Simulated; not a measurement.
# Ca2FeH6: one candidate structure

Where does Ca2FeH6 go from the start given, structure listed in a database for this formula (Fm-3m, No. 225)?

Method: DFT PBE, scalar-relativistic, plane waves, PAW.

## Step 1: The system as given

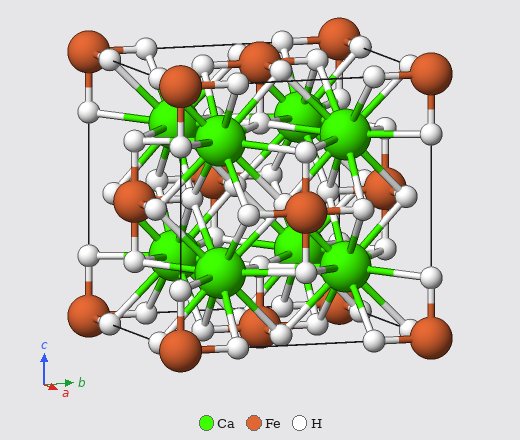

The starting structure, seen slightly off an axis (calcium green, iron orange, hydrogen white). Atoms on the faces are drawn again on the opposite ones. The cell drawn here is the conventional one.

Structure file:

```
CELL_PARAMETERS angstrom
0.00000 3.49608 3.49608
3.49608 0.00000 3.49608
3.49608 3.49608 0.00000
ATOMIC_POSITIONS crystal
Ca 0.25000 0.25000 0.25000
Ca 0.75000 0.75000 0.75000
Fe 0.00000 0.00000 0.00000
H 0.77197 0.22803 0.22803
H 0.22803 0.77197 0.77197
H 0.22803 0.77197 0.22803
H 0.77197 0.22803 0.77197
H 0.22803 0.22803 0.77197
H 0.77197 0.77197 0.22803
```

## Step 2: Probe: one point at the start

input.yaml reads:

```yaml
crystal:
  lattice:
    - [0.0, 3.49607755, 3.49607755]
    - [3.49607755, 0.0, 3.49607755]
    - [3.49607755, 3.49607755, 0.0]
  atoms:
    - { symbol: Ca, position: [0.25, 0.25, 0.25] }
    - { symbol: Ca, position: [0.75, 0.75, 0.75] }
    - { symbol: Fe, position: [0.0, 0.0, 0.0], spin: 4.0 }
    - { symbol: H, position: [0.77196735, 0.22803265, 0.22803265] }
    - { symbol: H, position: [0.22803265, 0.77196735, 0.77196735] }
    - { symbol: H, position: [0.22803265, 0.77196735, 0.22803265] }
    - { symbol: H, position: [0.77196735, 0.22803265, 0.77196735] }
    - { symbol: H, position: [0.22803265, 0.22803265, 0.77196735] }
    - { symbol: H, position: [0.77196735, 0.77196735, 0.22803265] }
basis:
  ecutwfc: 420
kpoints:
  mp_grid: { grid: [4, 4, 4] }
hamiltonian:
  xc: pbe
scf:
  occupations: { method: gaussian, width: 0.1 }
  lower_state_search: "off"
output:
  forces: true
  stress: true
  eigenvalues: true
  populations: true
magnetization:
  spin_polarized: true
```

Run with:

```
dft run input.yaml --threads 1 --pin off --max-ram 2560MiB --backend cpu --events-out ev --progress --plain --runs-dir out
```

What it wrote, cut to the lines that bear on the results:

```text
[...]
SCF converged after 16 iterations
Magnetization: 0.0000 μB (21.0000 up, 21.0000 down)
Absolute magnetization: 0.0000 μB (∫|ρ↑−ρ↓|, with the PAW one-centre terms)
Spin contamination: 0.0000 ħ² per cell (⟨S²⟩ above its minimum at these occupations)
[...]
Free energy (F): -8214.335218 eV
[...]
E sigma→0 (E₀):  -8214.335218 eV
Fermi energy:    7.688934 eV
[...]
--- Forces (eV/Å), atoms counted from 1 ---
  atom   1  Ca     0.00000000    -0.00000000     0.00000000
  atom   2  Ca    -0.00000000     0.00000000    -0.00000000
  atom   3  Fe     0.00000000     0.00000000    -0.00000000
  atom   4  H      0.05171505    -0.00000000     0.00000000
[...]
  atom   7  H      0.00000000    -0.05171505     0.00000000
  atom   8  H      0.00000000     0.00000000     0.05171505
[...]
--- Stress (GPa, compression-positive) ---
        1.001890      -0.000000      -0.000000
        0.000000       1.001890       0.000000
        0.000000      -0.000000       1.001890
  P = ⅓ Tr σ = 1.0019 GPa (10.019 kbar)
--- Band table (eV; the first three rows and the last of 16) ---
[...]
--- Löwdin populations: 9 sites ---
  site symbol       q [e]    m [muB]
     0     Ca      8.4413     0.0000
     1     Ca      8.4413     0.0000
     2     Fe     16.0163    -0.0000
     3      H      1.4057    -0.0000
     4      H      1.4057    -0.0000
     5      H      1.4057    -0.0000
     6      H      1.4057    -0.0000
     7      H      1.4057    -0.0000
     8      H      1.4057    -0.0000
  spilling = 0.015883 (of n_electrons = 42.000000)
```

Run time: 7.2 s. Hardware: 1 thread of Arm Neoverse V1, shared host; peak memory 0.34 GiB.

Site by site:

```
atom  Löwdin electrons
 Ca1              8.44
 Ca2              8.44
 Fe3             16.02
  H4              1.41
  H5              1.41
  H6              1.41
  H7              1.41
  H8              1.41
  H9              1.41
```

The Löwdin counts miss 0.67 of the 42 electrons, which the atomic orbitals do not span, so they are no charges.

From the probe: pressure 1.0 GPa, largest force 0.05 eV/Å, gap on this mesh 1.45 eV. The gap decides the next run's mesh: 8×8×8 points and a smearing of 0.02 eV.

(Part 1 of 3 ends here.)
